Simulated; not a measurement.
Single-point calculation of SiC

System: SiC (F-43m, 2 atoms in the cell).
Method: DFT PBE, scalar-relativistic, plane waves, PAW, no spin polarisation.

The structure derives from a Materials Project entry. It belongs to a series of runs on one base structure; here: band edges sought over the zone. Figures and captions count atoms from 1; the log counts them from 0 in places.

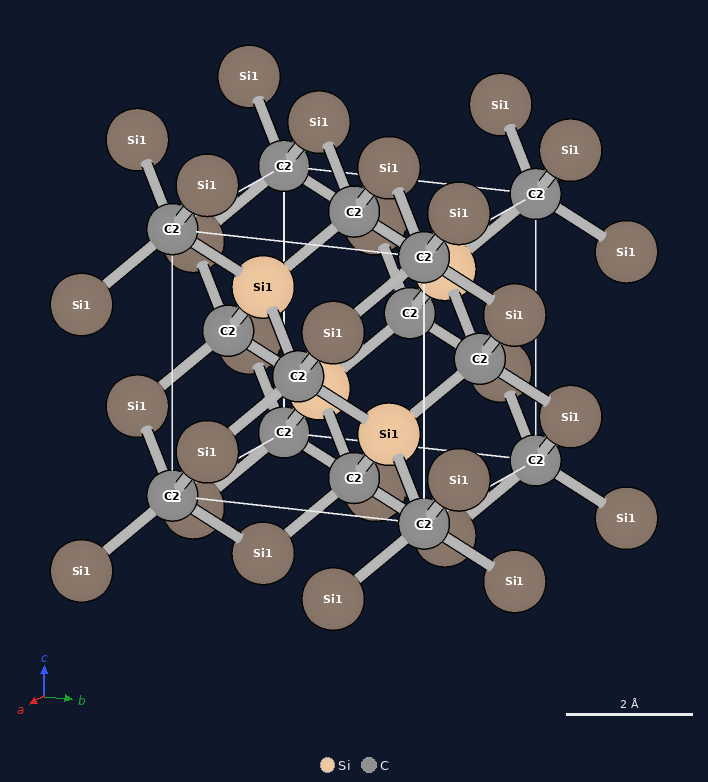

Fig. 1: The structure (ball-and-stick view of the cell 4 times as large as that of the calculation, set on its symmetry axes, seen slightly off an axis; neighbours outside the cell are drawn fainter; atoms are numbered from 1 in the order of the input). Near neighbours in the crystal (not all of them lie inside the picture): Si has 4 C at 1.90 Å; C has 4 Si at 1.90 Å.

## Input
```yaml
crystal:
  lattice:
    - [0.0, 2.1898629692, 2.1898629692]
    - [2.1898629692, 0.0, 2.1898629692]
    - [2.1898629692, 2.1898629692, 0.0]
  atoms:
    - { symbol: Si, position: [0.75, 0.75, 0.75] }
    - { symbol: C, position: [0.0, 0.0, 0.0] }
basis:
  ecutwfc: 420
  xc_grid: 2
kpoints:
  mp_grid: { grid: [10, 10, 10] }
  band_path: { path: [VBM, CBM], npoints: 2 }
hamiltonian:
  xc: pbe
scf:
  occupations: { method: gaussian, width: 0.01 }
output:
  forces: true
  stress: true
  eigenvalues: true
```

Run as:
```bash
dft run input.yaml --threads 8 --pin off --max-ram 20480MiB --backend cpu --events-out ev --progress --plain --runs-dir out
```

## Log
```
Engine: dft, x86_64-unknown-linux-gnu
Pseudopotentials: kind: paw
Pseudopotential: Si, paw, valence charge 4, recommended cutoff 420 eV (normal), Si.paw
Pseudopotential: C, paw, valence charge 4, recommended cutoff 420 eV (normal), C.paw
Functional definition: PBE
  parameter kappa = 0.804
  parameter beta = 0.06672455060314922
  exchange = pbe_x(kappa = kappa, mu = beta*pi^2/3)
  correlation = pbe_c(beta = beta)
Crystal: 2 atoms, lattice volume = 21.003 Å³
Basis set: ecut = 420 eV, 411 PW (Γ), exchange–correlation on 48×48×48 points (8 copies of the dense FFT grid, shifted against one another)
Bands: 8, of which v1, the nominal top of the filled ones, is band 4 counted from 1 (3 counted from 0)
Symmetry: 24 space group operations
Space group: F-43m (ITA 216), of the structure as read, at distance tolerance 2.8e-5 Å
k-points: 47 of 1000 (time reversal used)
Non-local potential: Si, projectors of the file, l = 0: 2, l = 1: 2, l = 2: 2
Non-local potential: C, projectors of the file, l = 0: 2, l = 1: 2, l = 2: 1
PAW form: soft (Blöchl's): semilocal exchange-correlation on the pseudo side does not see the compensation charge
PAW one-centre angular grid: Si, 110 points (default); XC on 64 Gauss nodes
PAW one-centre angular grid: C, 110 points (default); XC on 64 Gauss nodes
Initial density: superposition of atomic densities (neutral atoms: chi_scale 0, normalization atom), corrected by the library's trained network
Initial wavefunctions: pseudopotential atomic-orbital guess
Functional: x = pbe(κ = 0.804, μ = 0.2195149727645171), c = pbe(β = 0.06672455060314922)
SCF iter   1: F=—  HF=-887.160188 eV  |F-HF|=—  |Δ(HF+E_count)|=         —  Δρ=2.39e-3  dr2=1.28e-3  ethr=1.77e-3  ⟨swp⟩=6.1  Hψ=3197  notcnv=0
preconditioner: auto → none  [insulator: Δε(μ)=1.348 eV  Ē_g=13.903 eV  σ=0.010 eV  W_gap=1.00  n_scr=0 (ndim 8)  ℏωp=22.9 eV  f_vac=0.000  D(μ)=0.00/eV (n_scr^D=0)  ε∞_Penn≈3.7]
SCF iter   2: F=—  HF=-887.160121 eV  |F-HF|=—  |Δ(HF+E_count)|=   6.75e-5  Δρ=8.91e-4  dr2=1.11e-4  ethr=1.60e-5  ⟨swp⟩=2.6  Hψ=1067  notcnv=0
SCF iter   3: F=—  HF=-887.160123 eV  |F-HF|=—  |Δ(HF+E_count)|=   2.15e-6  Δρ=3.64e-4  dr2=7.20e-6  ethr=1.39e-6  ⟨swp⟩=2.7  Hψ=633  notcnv=0
SCF iter   4: F=—  HF=-887.160152 eV  |F-HF|=—  |Δ(HF+E_count)|=   2.92e-5  Δρ=4.19e-5  dr2=3.24e-7  ethr=9.00e-8  ⟨swp⟩=2.1  Hψ=611  notcnv=0
iter 5 did not close the SCF: its close was put off for the readings that it lacked (scf_convergence_deferred on its scf_iter line)
SCF iter   5: F=-887.160152 eV  HF=-887.160152 eV  |F-HF|=2.01e-9  |Δ(HF+E_count)|=   1.69e-7  Δρ=3.04e-6  dr2=8.39e-10  ethr=4.05e-9  ⟨swp⟩=2.2  Hψ=556  notcnv=0
SCF iter   6: F=-887.160152 eV  HF=-887.160152 eV  |F-HF|=2.56e-11  |Δ(HF+E_count)|=   2.45e-9  Δρ=3.54e-7  dr2=1.63e-11  ethr=1.05e-11  ⟨swp⟩=1.6  Hψ=1131  notcnv=0
SCF 1 converged in 6 iterations: F = -887.160152 eV  dr2 = 1.63e-11
  greatest PAW one-centre occupation: 0.643 electrons in one spin orbital (limit 2), on the C atom at site 1 (counted from 0), in its partial waves of l = 0
NSCF: frozen V_eff on 16 k-points
NSCF: frozen V_eff on 16 k-points
NSCF: frozen V_eff on 16 k-points
NSCF: frozen V_eff on 12 k-points
NSCF: frozen V_eff on 5 k-points
NSCF: frozen V_eff on 11 k-points
NSCF: frozen V_eff on 9 k-points
NSCF: frozen V_eff on 5 k-points
NSCF: frozen V_eff on 11 k-points
NSCF: frozen V_eff on 6 k-points
NSCF: frozen V_eff on 4 k-points
NSCF: frozen V_eff on 2 k-points
NSCF: frozen V_eff on 5 k-points
NSCF: frozen V_eff on 2 k-points
NSCF: frozen V_eff on 6 k-points
NSCF: frozen V_eff on 4 k-points
NSCF: frozen V_eff on 2 k-points
NSCF: frozen V_eff on 6 k-points
NSCF: frozen V_eff on 4 k-points
NSCF: frozen V_eff on 2 k-points
NSCF: frozen V_eff on 5 k-points
NSCF: frozen V_eff on 2 k-points
NSCF: frozen V_eff on 5 k-points
NSCF: frozen V_eff on 2 k-points
NSCF: frozen V_eff on 4 k-points
NSCF: frozen V_eff on 4 k-points
NSCF: frozen V_eff on 6 k-points
NSCF: frozen V_eff on 2 k-points
NSCF: frozen V_eff on 3 k-points
NSCF: frozen V_eff on 3 k-points
SCF converged after 6 iterations
Free energy (F): -887.160152 eV
Harris-Foulkes:  -887.160152 eV  (|F-HF|=2.56e-11)
Internal energy: -887.160152 eV  (E = F + TS)
E sigma→0 (E₀):  -887.160152 eV
Fermi energy:    9.979344 eV
--- Per-component energies (eV) ---
  E_band       = 27.509001
  E_kinetic    = 134.918415
  E_local      = -105.317717  (includes V_loc(G=0)·N_el)
  E_nonlocal   = 51.664511
  E_hartree    = 32.204303
  E_xc         = -105.237080
  E_vxc        = -109.023313  (∫ρ·V_xc dr)
  E_paw        = -612.021506  (= ΣΔE_a)
  E_vpaw       = -9.141488  (= ΣTr[D̂ρ^β])
  E_aug_tail   = 0.000011  (compensation charges beyond the density's cutoff)
  E_ewald      = -283.371090
  E_smearing   = -0.000000  (= −TS)
  E_closure    = 0.000000  (closes the sum)
  Σ components = -887.160152   (vs F -887.160152, Δ=0.00e0)
--- Forces (eV/Å), atoms counted from 1 ---
  atom   1  Si     0.00000000    -0.00000000     0.00000000
  atom   2  C     -0.00000000     0.00000000    -0.00000000
  max |Σ_I F_I| component: 5.09e-17 eV/Å
--- Stress (GPa, compression-positive) ---
        0.003541       0.000000      -0.000000
        0.000000       0.003541       0.000000
       -0.000000       0.000000       0.003541
  P = ⅓ Tr σ = 0.0035 GPa (0.035 kbar)
--- Band table (eV; the first three rows and the last of 47) ---
  k-point 0: bands = ["-5.9943", "9.2929", "9.2929", "9.2929", "15.3327", "16.4997", "16.4997", "16.4997"]
  k-point 1: bands = ["-5.8012", "8.2860", "9.1597", "9.1597", "15.6210", "16.7403", "16.7403", "16.7497"]
  k-point 2: bands = ["-5.2307", "6.1804", "8.8538", "8.8538", "15.3577", "17.1017", "17.1017", "17.9283"]
  k-point 46: bands = ["-0.8456", "2.1836", "4.5598", "4.7768", "13.9578", "17.2492", "19.1946", "20.3621"]
```

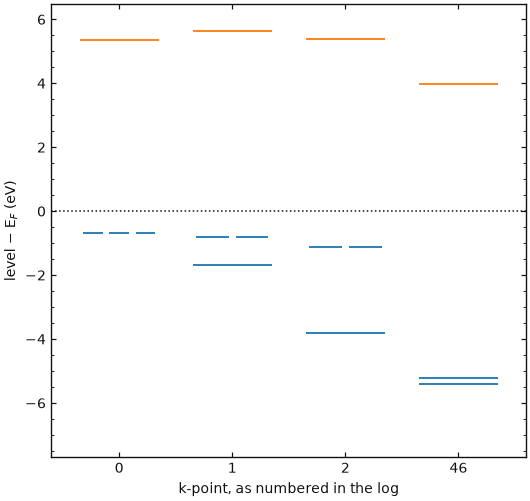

Fig. 2: Kohn–Sham levels near the Fermi level (dotted) at the few k-points that the log prints; levels within 0.02 eV of each other stand side by side. Among these points the highest filled and lowest empty levels are 4.66 eV apart; the gap on the full mesh, 1.37 eV, has an edge at a point that isn't printed.

## Key numbers

| quantity | value |
| --- | --- |
| outcome | converged |
| space group (tolerance 0.01 Å) | F-43m (216) |
| electrons treated | 8 |
| free energy | −887.1602 eV |
| Fermi energy | 9.979 eV |
| gap on the k-point mesh | 1.37 eV |
| gap on the band path | 1.37 eV |
| pressure | 0.00 GPa |
| largest force (length of the vector) | under 0.001 eV/Å |
| hardware | 8 threads of Intel Xeon @ 2.50GHz (Skylake/Cascade Lake), 189 GiB of memory available, shared host |
| wall time | 3.6 s (CPU time 8.7 s) |
| peak memory | 0.32 GiB |
